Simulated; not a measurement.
# Excited configurations of Mo

How tightly is the outer electron of Mo held in higher orbitals? Ground state, ion and excited configurations are run in turn.

The numbers are computed with a radial shooting solver on a logarithmic mesh, Libxc functionals (non-relativistic Kohn-Sham, PBEsol, spin-polarised, spherical densities, point nucleus; open shells are filled with parallel spins first), except any that are marked as measured or tabulated.

**Experimental background.**

From NIST: ionisation energy of Mo 7.09243 eV.

The results are compared with them further down.

### Step 1. Starting point

```
element       : molybdenum (Z = 42)
charge        : 0
electrons     : 42
configuration : [Kr] 4d5 5s1
```

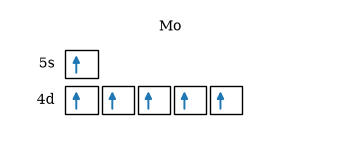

Outer shells as boxes.

In the logs a row gives level, spin channel, occupation and eigenvalue; Etot, Ekin, Encl (electron-nucleus), Eh (Hartree) and Exc are energies, all in hartree; err is the last residual, it the number of iterations.

### Step 2. Ground configuration: [Kr] 4d5 5s1

The run's settings:

```text
Z 42
configuration [Kr] 4d5 5s1
relativity non-relativistic
functional pbe_sol,pbe_sol
spin polarised
nucleus point
```

What it wrote:

```text
1s      1   1.0000        -709.72567298
2s      1   1.0000         -98.53524309
2p      1   3.0000         -90.77044239
3s      1   1.0000         -16.67674535
3p      1   3.0000         -13.69416257
3d      1   5.0000          -8.22602694
4s      1   1.0000          -2.25094667
4p      1   3.0000          -1.40871386
4d      1   5.0000          -0.17720672
5s      1   1.0000          -0.15924371
1s      2   1.0000        -709.72545648
2s      2   1.0000         -98.51655493
2p      2   3.0000         -90.75664203
3s      2   1.0000         -16.66610466
3p      2   3.0000         -13.68206497
3d      2   5.0000          -8.20820529
4s      2   1.0000          -2.15036251
4p      2   3.0000          -1.29965652
4d      2   0.0000          -0.05418130
5s      2   0.0000          -0.05417535
Etot -3975.0517912670657
Ekin 3972.9829582836055
Encl -9468.950011060473
Eh 1640.216012449448
Exc -119.30075093964636
err 5.397470122289426e-09
it 13
```

5s up is the highest filled level (-4.333 eV).

From the orbitals of this run (lengths in bohr):

```csv
level,occupation,energy (eV),<r>,outermost maximum (interpolated),90 % within,nodes
3d up,5,-223.84,0.4147,0.322,0.662,0
3d down,5,-223.36,0.4145,0.322,0.662,0
4s up,1,-61.251,1.140,1.02,1.66,3
4s down,1,-58.514,1.131,1.01,1.65,3
4p up,3,-38.333,1.254,1.08,1.87,2
4p down,3,-35.365,1.243,1.08,1.85,2
4d up,5,-4.822,1.939,1.38,3.19,1
5s up,1,-4.333,3.563,2.97,5.34,4
```

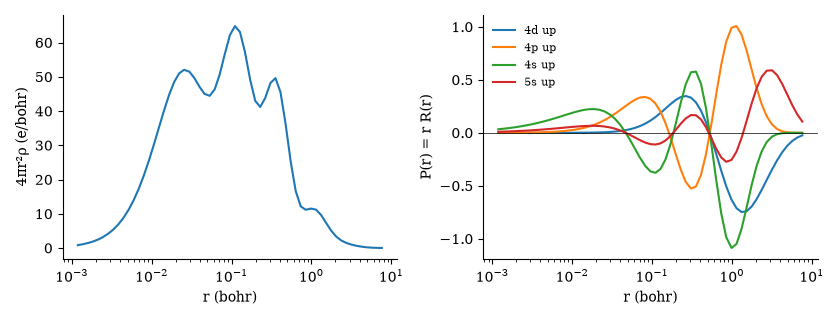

Radial density (left) and radial functions of outer levels (right).

### Step 3. The ion: [Kr] 4d5

The run's settings:

```text
Z 42
configuration [Kr] 4d5
relativity non-relativistic
functional pbe_sol,pbe_sol
spin polarised
nucleus point
```

What it wrote:

```text
1s      1   1.0000        -709.97750098
2s      1   1.0000         -98.78378537
2p      1   3.0000         -91.01911842
3s      1   1.0000         -16.92615826
3p      1   3.0000         -13.94357486
3d      1   5.0000          -8.47526655
4s      1   1.0000          -2.50497097
4p      1   3.0000          -1.66383877
4d      1   5.0000          -0.42540915
1s      2   1.0000        -709.97794849
2s      2   1.0000         -98.76452781
2p      2   3.0000         -91.00502758
3s      2   1.0000         -16.91570309
3p      2   3.0000         -13.93160978
3d      2   5.0000          -8.45726376
4s      2   1.0000          -2.40158157
4p      2   3.0000          -1.55193020
4d      2   0.0000          -0.30373476
Etot -3974.7916758077013
Ekin 3972.731952896217
Encl -9458.191035366217
Eh 1629.8143288359747
Exc -119.14692217367602
err 7.719670753706839e-09
it 14
```

E − E(step 2, ground configuration: [Kr] 4d5 5s1) = +7.078 eV. Highest occupied level: 4d up at -11.576 eV.

### Step 4. Outer electron in 5p: [Kr] 4d5 5p1

The run's settings:

```text
Z 42
configuration [Kr] 4d5 5p1
relativity non-relativistic
functional pbe_sol,pbe_sol
spin polarised
nucleus point
```

What it wrote:

```text
1s      1   1.0000        -709.77223062
2s      1   1.0000         -98.58053159
2p      1   3.0000         -90.81576500
3s      1   1.0000         -16.72265661
3p      1   3.0000         -13.74007749
3d      1   5.0000          -8.27186700
4s      1   1.0000          -2.29908185
4p      1   3.0000          -1.45710678
4d      1   5.0000          -0.22127815
5p      1   1.0000          -0.07114329
1s      2   1.0000        -709.77236605
2s      2   1.0000         -98.56164067
2p      2   3.0000         -90.80179097
3s      2   1.0000         -16.71216471
3p      2   3.0000         -13.72807559
3d      2   5.0000          -8.25398528
4s      2   1.0000          -2.19718662
4p      2   3.0000          -1.34689240
4d      2   0.0000          -0.09904547
5p      2   0.0000           0.00011868
Etot -3974.9361561009428
Ekin 3972.8710169685796
Encl -9466.844377770796
Eh 1638.2868918168815
Exc -119.24968711560828
err 2.5375476928777514e-10
it 15
```

Energy against step 2 (ground configuration: [Kr] 4d5 5s1): +3.147 eV. Highest occupied level: 5p up at -1.936 eV.

### Step 5. Outer electron in 5f: [Kr] 4d5 5f1

The run's settings:

```text
Z 42
configuration [Kr] 4d5 5f1
relativity non-relativistic
functional pbe_sol,pbe_sol
spin polarised
nucleus point
```

What it wrote:

```text
1s      1   1.0000        -709.93370568
2s      1   1.0000         -98.73999749
2p      1   3.0000         -90.97533050
3s      1   1.0000         -16.88236042
3p      1   3.0000         -13.89977702
3d      1   5.0000          -8.43146968
4s      1   1.0000          -2.46112599
4p      1   3.0000          -1.61998071
4d      1   5.0000          -0.38153617
5f      1   1.0000          -0.01431802
1s      2   1.0000        -709.93415317
2s      2   1.0000         -98.72074376
2p      2   3.0000         -90.96124250
3s      2   1.0000         -16.87190737
3p      2   3.0000         -13.88781438
3d      2   5.0000          -8.41347050
4s      2   1.0000          -2.35775564
4p      2   3.0000          -1.50809213
4d      2   0.0000          -0.25983422
5f      2   0.0000           0.00017140
Etot -3974.8158780607055
Ekin 3972.755353640612
Encl -9460.030608910405
Eh 1631.6264039382058
Exc -119.16702672911845
err 5.3431497651476614e-09
it 26
```

E − E(step 2, ground configuration: [Kr] 4d5 5s1) = +6.420 eV. 5f up is the highest filled level (-0.390 eV).

### Step 6. Outer electron in 6p: [Kr] 4d5 6p1

The run's settings:

```text
Z 42
configuration [Kr] 4d5 6p1
relativity non-relativistic
functional pbe_sol,pbe_sol
spin polarised
nucleus point
```

What it wrote:

```text
1s      1   1.0000        -709.87833929
2s      1   1.0000         -98.68494973
2p      1   3.0000         -90.92026452
3s      1   1.0000         -16.82734148
3p      1   3.0000         -13.84475884
3d      1   5.0000          -8.37646241
4s      1   1.0000          -2.40602401
4p      1   3.0000          -1.56484189
4d      1   5.0000          -0.32707131
6p      1   1.0000          -0.03847275
1s      2   1.0000        -709.87872876
2s      2   1.0000         -98.66573519
2p      2   3.0000         -90.90617670
3s      2   1.0000         -16.81686516
3p      2   3.0000         -13.83277058
3d      2   5.0000          -8.35845811
4s      2   1.0000          -2.30277918
4p      2   3.0000          -1.45309011
4d      2   0.0000          -0.20526927
6p      2   0.0000           0.00011214
Etot -3974.8565762926655
Ekin 3972.7944569264946
Encl -9462.360621723641
Eh 1633.9069348266482
Exc -119.19734632216745
err 4.6855975598341705e-09
it 17
```

E − E(step 2, ground configuration: [Kr] 4d5 5s1) = +5.312 eV. Highest occupied level: 6p up at -1.047 eV.

### Step 7. Outer electron in 6d: [Kr] 4d5 6d1

The run's settings:

```text
Z 42
configuration [Kr] 4d5 6d1
relativity non-relativistic
functional pbe_sol,pbe_sol
spin polarised
nucleus point
```

What it wrote:

```text
1s      1   1.0000        -709.91304976
2s      1   1.0000         -98.71934106
2p      1   3.0000         -90.95467287
3s      1   1.0000         -16.86172545
3p      1   3.0000         -13.87914199
3d      1   5.0000          -8.41083321
4s      1   1.0000          -2.44054188
4p      1   3.0000          -1.59939825
4d      1   5.0000          -0.36122010
6d      1   1.0000          -0.02121998
1s      2   1.0000        -709.91349687
2s      2   1.0000         -98.70008227
2p      2   3.0000         -90.94058095
3s      2   1.0000         -16.85126920
3p      2   3.0000         -13.86717570
3d      2   5.0000          -8.39282894
4s      2   1.0000          -2.33716639
4p      2   3.0000          -1.48750979
4d      2   0.0000          -0.23921816
6d      2   0.0000           0.00045903
Etot -3974.828444395947
Ekin 3972.7676277934047
Encl -9460.89805289136
Eh 1632.4789848962555
Exc -119.1770041942467
err 3.3590425732207047e-09
it 21
```

Energy against step 2 (ground configuration: [Kr] 4d5 5s1): +6.078 eV. Highest occupied level: 6d up at -0.577 eV.

### Step 8. Outer electron in 7p: [Kr] 4d5 7p1

The run's settings:

```text
Z 42
configuration [Kr] 4d5 7p1
relativity non-relativistic
functional pbe_sol,pbe_sol
spin polarised
nucleus point
```

What it wrote:

```text
1s      1   1.0000        -709.91861419
2s      1   1.0000         -98.72504214
2p      1   3.0000         -90.96036698
3s      1   1.0000         -16.86742600
3p      1   3.0000         -13.88484291
3d      1   5.0000          -8.41653964
4s      1   1.0000          -2.44618806
4p      1   3.0000          -1.60503395
4d      1   5.0000          -0.36686968
7p      1   1.0000          -0.02394700
1s      2   1.0000        -709.91903625
2s      2   1.0000         -98.70580301
2p      2   3.0000         -90.94627714
3s      2   1.0000         -16.85696129
3p      2   3.0000         -13.87286737
3d      2   5.0000          -8.39853576
4s      2   1.0000          -2.34286148
4p      2   3.0000          -1.49319324
4d      2   0.0000          -0.24511998
7p      2   0.0000           0.00011248
Etot -3974.829472383153
Ekin 3972.7684646310377
Encl -9460.666375237246
Eh 1632.244811620164
Exc -119.17637339710822
err 5.680186310369999e-09
it 20
```

Energy against step 2 (ground configuration: [Kr] 4d5 5s1): +6.050 eV. The top filled level is 7p up, -0.652 eV.

### Step 9. Outer electron in 7d: [Kr] 4d5 7d1

The run's settings:

```text
Z 42
configuration [Kr] 4d5 7d1
relativity non-relativistic
functional pbe_sol,pbe_sol
spin polarised
nucleus point
```

What it wrote:

```text
1s      1   1.0000        -709.93503359
2s      1   1.0000         -98.74132137
2p      1   3.0000         -90.97665365
3s      1   1.0000         -16.88370260
3p      1   3.0000         -13.90111916
3d      1   5.0000          -8.43281045
4s      1   1.0000          -2.46252300
4p      1   3.0000          -1.62138528
4d      1   5.0000          -0.38310281
7d      1   1.0000          -0.01576061
1s      2   1.0000        -709.93548084
2s      2   1.0000         -98.72206258
2p      2   3.0000         -90.96256179
3s      2   1.0000         -16.87324649
3p      2   3.0000         -13.88915302
3d      2   5.0000          -8.41480628
4s      2   1.0000          -2.35914008
4p      2   3.0000          -1.50948698
4d      2   0.0000          -0.26133980
7d      2   0.0000           0.00044845
Etot -3974.816671712679
Ekin 3972.7562656479304
Encl -9459.974686555528
Eh 1631.5694256399806
Exc -119.16767644506226
err 3.333067799179935e-09
it 26
```

Energy against step 2 (ground configuration: [Kr] 4d5 5s1): +6.398 eV. 7d up is the highest filled level (-0.429 eV).

### Step 10. Outer electron in 7f: [Kr] 4d5 7f1

The run's settings:

```text
Z 42
configuration [Kr] 4d5 7f1
relativity non-relativistic
functional pbe_sol,pbe_sol
spin polarised
nucleus point
```

What it wrote:

```text
1s      1   1.0000        -709.95418278
2s      1   1.0000         -98.76048046
2p      1   3.0000         -90.99581346
3s      1   1.0000         -16.90284451
3p      1   3.0000         -13.92026112
3d      1   5.0000          -8.45195378
4s      1   1.0000          -2.48161487
4p      1   3.0000          -1.64047092
4d      1   5.0000          -0.40202635
7f      1   1.0000          -0.00899431
1s      2   1.0000        -709.95463054
2s      2   1.0000         -98.74122649
2p      2   3.0000         -90.98172541
3s      2   1.0000         -16.89239162
3p      2   3.0000         -13.90829863
3d      2   5.0000          -8.43395465
4s      2   1.0000          -2.37824370
4p      2   3.0000          -1.52858112
4d      2   0.0000          -0.49858419
7f      2   0.0000          -0.01067111
Etot -3974.8050740907283
Ekin 3972.7445653432014
Encl -9459.164887866005
Eh 1630.7730411308858
Exc -119.15779269881043
err 0.00013011111135688107
it 170
```

The run did not meet its threshold, so it is not used.

### Step 11. Results

```csv
outer orbital,excitation (eV),binding (eV),n*,quantum defect,<r> (bohr)
5p,3.147,3.932,1.860,3.140,4.859
5f,6.420,0.659,4.545,0.455,28.57
6p,5.312,1.766,2.776,3.224,11.65
6d,6.078,1.001,3.688,2.312,19.75
7p,6.050,1.028,3.637,3.363,20.97
7d,6.398,0.680,4.473,2.527,31.19
```

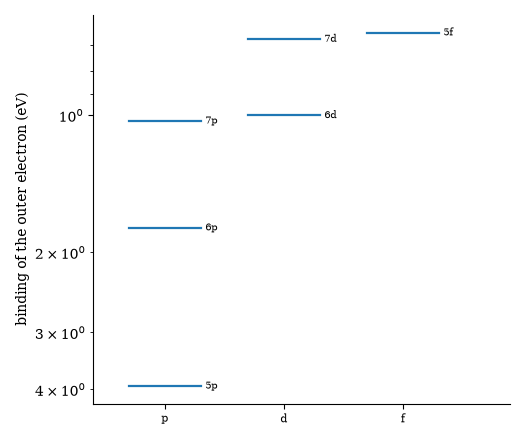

Term scheme by angular momentum, binding on a logarithmic scale.

**Reading.** Binding is E(ion) − E, and n* = 1/√(2·binding) in atomic units. The Δ-SCF energy to the ion that was run is 7.078 eV (NIST's first ionisation energy, to the ion's ground state: 7.092 eV, measured). Mean quantum defects: p 3.24, f 0.45, d 2.42. They fall with l, since high-l orbitals stay out of the core. Self-interaction in the functional shifts them, so they are the method's values and not measured ones. Relativity is left out here, which matters for elements this heavy. Open shells are spherical and high-spin; term and fine-structure splittings are not resolved.

Run times: 9 timed runs behind this (1 unconverged or failed) lasted 0.15 to 1.6 s of wall time each (median 0.21 s), on one thread (processor not recorded).
